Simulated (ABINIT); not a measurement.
## Quasiparticle gap of Mg2Si (Fm-3m) in ABINIT

How does a plane-wave GW calculation on Mg2Si (Fm-3m) run from the first input to the gap?

Main program and level: ABINIT 10.8.3; PBE and many-body steps on it, plane waves.

### Step 1. Starting point

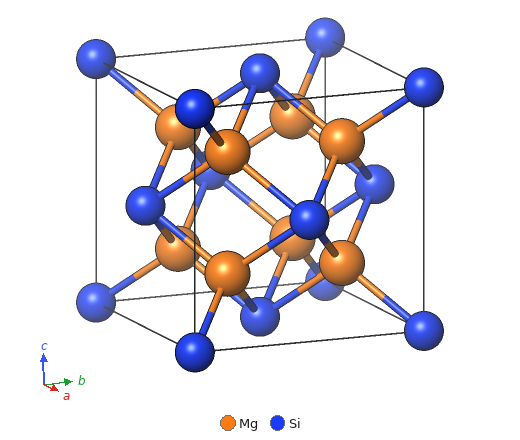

Start, viewed slightly off an axis; magnesium orange, silicon blue. This picture shows the conventional cell, with its axes. Some periodic images of atoms are drawn too.

The cell and positions come from the Crystallography Open Database and are kept as given unless a step says otherwise.

### Step 2. Ground state

This step: ABINIT 10.8.3; DFT, PBE, plane waves, norm-conserving pseudopotentials.

The ground-state density comes first.

run.abi reads:

```
acell 3*1.0 Angstrom
rprim 
  -0.000000000000 3.175000000000 3.175000000000
  3.175000000000 -0.000000000000 3.175000000000
  3.175000000000 3.175000000000 -0.000000000000
ntypat 2
znucl 12 14
natom 3
typat 1 1 2
xred 
  0.250000000000 0.250000000000 0.250000000000
  0.750000000000 0.750000000000 0.750000000000
  0.000000000000 0.000000000000 0.000000000000
pp_dirpath "pseudos"
pseudos "Mg.upf, Si.upf"
ecut 38
ngkpt 6 6 6
nshiftk 1
shiftk 0 0 0
kptopt 1
chksymbreak 0
nband 17
occopt 1
tolvrs 1e-10
nstep 60
prtwf 0
optforces 0
optstress 0
indata_prefix "in"
outdata_prefix "out"
tmpdata_prefix "tmp"
```

The run is started by

```console
OMP_NUM_THREADS=1 mpirun -n 4 abinit run.abi > log
```

Numbers of over 12 decimals in the logs are rounded to 6 here.

The log of the run:

```text
.Version 10.8.3 of ABINIT. v10.8.2 released Aug 2026.

 Symmetries : space group Fm -3 m (#225); Bravais cF (face-center cubic)
================================================================================
 Values of the parameters that define the memory need of the present run
     intxc =       0    ionmov =       0      iscf =       7    lmnmax =       6
     lnmax =       6     mgfft =      48  mpssoang =       3    mqgrid =    3001
     natom =       3  nloc_mem =       1    nspden =       1   nspinor =       1
    nsppol =       1      nsym =      48    n1xccc =    2501    ntypat =       2
    occopt =       1   xclevel =       2
-    mband =          17        mffmem =           1         mkmem =           4
       mpw =        4852          nfft =      110592          nkpt =          16
================================================================================
  Rough estimation (10% accuracy) of disk space for files :
================================================================================

--------------------------------------------------------------------------------
------------- Echo of variables that govern the present computation ------------
--------------------------------------------------------------------------------
 -outvars: echo values of preprocessed input variables --------
            acell      1.8897261259E+00  1.8897261259E+00  1.8897261259E+00 Bohr

      chksymbreak           0
             ecut      3.80000000E+01 Hartree
-          fftalg         312

              ixc     -101130
              kpt      0.00000000E+00  0.00000000E+00  0.00000000E+00
                       1.66666667E-01  0.00000000E+00  0.00000000E+00
                       3.33333333E-01  0.00000000E+00  0.00000000E+00
                       5.00000000E-01  0.00000000E+00  0.00000000E+00
                       1.66666667E-01  1.66666667E-01  0.00000000E+00
                       3.33333333E-01  1.66666667E-01  0.00000000E+00
                       5.00000000E-01  1.66666667E-01  0.00000000E+00
                      -3.33333333E-01  1.66666667E-01  0.00000000E+00
                      -1.66666667E-01  1.66666667E-01  0.00000000E+00
   [... 5 further rows ...]
                      -3.33333333E-01  3.33333333E-01  1.66666667E-01
                      -3.33333333E-01  5.00000000E-01  1.66666667E-01
         kptrlatt        6    0    0      0    6    0      0    0    6
          kptrlen      5.09106738E+01
P           mkmem           4
            natom           3
            nband          17
            ngfft          48      48      48
             nkpt          16
            nstep          60
             nsym          48
           ntypat           2
              occ      2.000000  2.000000  2.000000  2.000000  2.000000  2.000000
                       2.000000  2.000000  2.000000  2.000000  2.000000  2.000000
                       0.000000  0.000000  0.000000  0.000000  0.000000
        optforces           0
        optstress           0
            prtwf           0
            rprim     -0.0000000000E+00  3.1750000000E+00  3.1750000000E+00
[...]
spgroup         225

           tolvrs      1.00000000E-10

             xred      2.5000000000E-01  2.5000000000E-01  2.5000000000E-01
[...]
znucl       12.00000   14.00000

================================================================================

 chkinp: Checking input parameters for consistency.

================================================================================
== DATASET  1 ==================================================================
-   mpi_nproc: 4, omp_nthreads: 1 (-1 if OMP is not activated)

--- !DatasetInfo
iteration_state: {dtset: 1, }
dimensions: {natom: 3, nkpt: 16, mband: 17, nsppol: 1, nspinor: 1, nspden: 1, mpw: 4852, }
cutoff_energies: {ecut:  38.0, pawecutdg:  -1.0, }
electrons: {nelect:   2.40000000E+01, charge:   0.00000000E+00, occopt:   1.00000000E+00, tsmear:   1.00000000E-02, }

 Real(R)+Recip(G) space primitive vectors, cartesian coordinates (Bohr,Bohr^-1):
 R(1)=  0.0000000  5.9998804  5.9998804  G(1)= -0.0833350  0.0833350  0.0833350
 R(2)=  5.9998804  0.0000000  5.9998804  G(2)=  0.0833350 -0.0833350  0.0833350
 R(3)=  5.9998804  5.9998804  0.0000000  G(3)=  0.0833350  0.0833350 -0.0833350
 Unit cell volume ucvol=  4.3197418E+02 bohr^3
 Angles (23,13,12)=  6.00000000E+01  6.00000000E+01  6.00000000E+01 degrees

 getcut: wavevector=  0.0000  0.0000  0.0000  ngfft=  48  48  48
         ecut(hartree)=     38.000   => boxcut(ratio)=   2.03858

--- Pseudopotential description ------------------------------------------------
- Mg Generated using ONCVPSP code by D. R. Hamann
- 12.00000  10.00000  171031                  znucl, zion, pspdat
12 -101130 1 -1 1510                          pspcod,pspxc,lmax,lloc,mmax
     nproj     2     2     0
  pspatm : epsatm=    9.22893308
         --- l  ekb(1:nproj) -->
[...]
pspatm: atomic psp has been read  and splines computed

- Si Generated using ONCVPSP code by D. R. Hamann
- 14.00000   4.00000  171031                  znucl, zion, pspdat
12 -101130 2 -1 1510                          pspcod,pspxc,lmax,lloc,mmax
     nproj     2     2     2
  pspatm : epsatm=    9.34321561
         --- l  ekb(1:nproj) -->
[...]
pspatm: atomic psp has been read  and splines computed

   6.67225963E+02                                ecore*ucvol(ha*bohr**3)
--------------------------------------------------------------------------------

_setup2: Arith. and geom. avg. npw (full set) are    4834.755    4834.745

================================================================================

--- !BeginCycle
iteration_state: {dtset: 1, }
solver: {iscf: 7, nstep: 60, nline: 4, wfoptalg: 0, }
tolerances: {tolvrs: 1.00E-10, }

     iter   Etot(hartree)      deltaE(h)  residm     vres2
 ETOT  1  -122.95561708975    -1.230E+02 2.446E-01 2.192E+02
 ETOT  2  -123.03980358774    -8.419E-02 4.649E-03 2.455E+00
 ETOT  3  -123.04006110809    -2.575E-04 9.601E-04 7.374E-02
 ETOT  4  -123.04006924573    -8.138E-06 4.068E-04 6.448E-03
 ETOT  5  -123.04007080526    -1.560E-06 9.430E-05 3.578E-04
 ETOT  6  -123.04007083043    -2.517E-08 1.900E-04 2.464E-05
 ETOT  7  -123.04007083137    -9.430E-10 2.941E-05 7.412E-07
 ETOT  8  -123.04007083139    -2.110E-11 5.923E-05 6.525E-09
 ETOT  9  -123.04007083140    -5.130E-12 8.535E-06 5.730E-11

 At SCF step    9       vres2   =  5.73E-11 < tolvrs=  1.00E-10 =>converged.

--- !ResultsGS
iteration_state: {dtset: 1, }
comment   : Summary of ground state results
lattice_vectors:
- [ -0.0000000,   5.9998804,   5.9998804, ]
- [  5.9998804,  -0.0000000,   5.9998804, ]
- [  5.9998804,   5.9998804,  -0.0000000, ]
lattice_lengths: [   8.48511,    8.48511,    8.48511, ]
lattice_angles: [ 60.000,  60.000,  60.000, ] # degrees, (23, 13, 12)
lattice_volume:   4.3197418E+02
convergence: {deltae: -5.130E-12, res2:  5.730E-11, residm:  8.535E-06, diffor:  0.000E+00, }
etotal    :  -1.23040071E+02
entropy   :   0.00000000E+00
fermie    :   1.51128634E-01
cartesian_stress_tensor: null
pressure_GPa: null
xred      :
- [  2.5000E-01,   2.5000E-01,   2.5000E-01, Mg]
- [  7.5000E-01,   7.5000E-01,   7.5000E-01, Mg]
- [  0.0000E+00,   0.0000E+00,   0.0000E+00, Si]
cartesian_forces: null
force_length_stats: {min: null, max: null, mean: null, }

 Integrated electronic density in atomic spheres:
 ------------------------------------------------
 Atom  Sphere_radius  Integrated_density
[...]
2        2.00000          8.29903553
    3        2.00000          1.73912541
================================================================================

 ----iterations are completed or convergence reached----

 Mean square residual over all n,k,spin=   80.745E-09; max=  85.352E-07
 reduced coordinates (array xred) for    3 atoms
       0.250000000000      0.250000000000      0.250000000000
       0.750000000000      0.750000000000      0.750000000000
       0.000000000000      0.000000000000      0.000000000000
 rms dE/dt=  0.0000E+00; max dE/dt=  0.0000E+00; dE/dt below (all hartree)
    1       0.000000000000      0.000000000000      0.000000000000
    2       0.000000000000      0.000000000000      0.000000000000
    3       0.000000000000      0.000000000000      0.000000000000

 cartesian coordinates (angstrom) at end:
    1      1.587500     1.587500     1.587500
    2      4.762500     4.762500     4.762500
    3      0.000000     0.000000     0.000000
 length scales=  1.889726125908  1.889726125908  1.889726125908 bohr
              =  1.000000000000  1.000000000000  1.000000000000 angstroms
 prteigrs : about to open file out_EIG
 Fermi (or HOMO) energy (hartree) =   0.15113   Average Vxc (hartree)=  -0.32806
 Eigenvalues (hartree) for nkpt=  16  k points:
 kpt#   1, nband= 17, wtk=  0.00463, kpt=  0.0000  0.0000  0.0000 (reduced coord)
  -2.64100   -2.64089   -1.42005   -1.42005   -1.42005   -1.41952   -1.41952   -1.41952
  -0.18403    0.15113    0.15113    0.15113    0.21953    0.24535    0.24535    0.24535
   0.35959
 prteigrs : prtvol=0 or 1, do not print more k-points.

--- !EnergyTerms
iteration_state     : {dtset: 1, }
comment             : Components of total free energy in Hartree
kinetic             :  6.94273588482944E+01
hartree             :  4.62183647429203E+01
xc                  : -1.74090552035716E+01
Ewald energy        : -5.56922155105873E+01
psp_core            :  1.54459686978401E+00
local_psp           : -1.31589280604724E+02
non_local_psp       : -3.55398399735147E+01
total_energy        : -1.23040070831399E+02
total_energy_eV     : -3.34809089112606E+03
band_energy         : -2.74835027617160E+01

== END DATASET(S) ==============================================================
================================================================================

 -outvars: echo values of variables after computation  --------
           etotal     -1.2304007083E+02
            nband          17
             nkpt          16
          spgroup         225
 [... the other variables as echoed above ...]

 Calculation completed.
```

The job ended after 12 s (4 MPI ranks of Arm Neoverse V1, shared host; peak memory 0.34 GiB).

Numbers from this step:

| Quantity | Value |
| --- | --- |
| total energy | -3348.0909 eV |
| gap | 0.2027 eV |
| k of the valence top | 0, 0, 0 |
| k of the conduction bottom | 0.5, 0.5, 0 |
| least direct gap | 1.861 eV |

The gap is indirect, with the least direct gap 1.66 eV higher.

[end of part 1 of 3]

[Paths, hosts, dates, memory and timing lines, banners, echoed tables and standing remarks are left out of the program output.]

[Logs are printed without paths, hosts, clocks, repeated set-up lines and the standing remarks that a program may print on its own settings, such as how far it seeks lower states.]

[Runs of the session that timed out or met a known fault of the program may be left out.]

[Hosts, paths, dates, database ids (printed as entryN), source tags and the programs' standing remarks are cut or masked in the printed files.]

[G0W0 gaps are taken among the corrected bands and points alone; a level outside them can change the order at an edge.]

[Where the unnamed code stands beside ABINIT at settings called matched, ABINIT's density can come from a denser mesh and the files from another edition; pairs whose starting gaps differed by over 0.03 eV were left out, so agreement reads better than it is.]
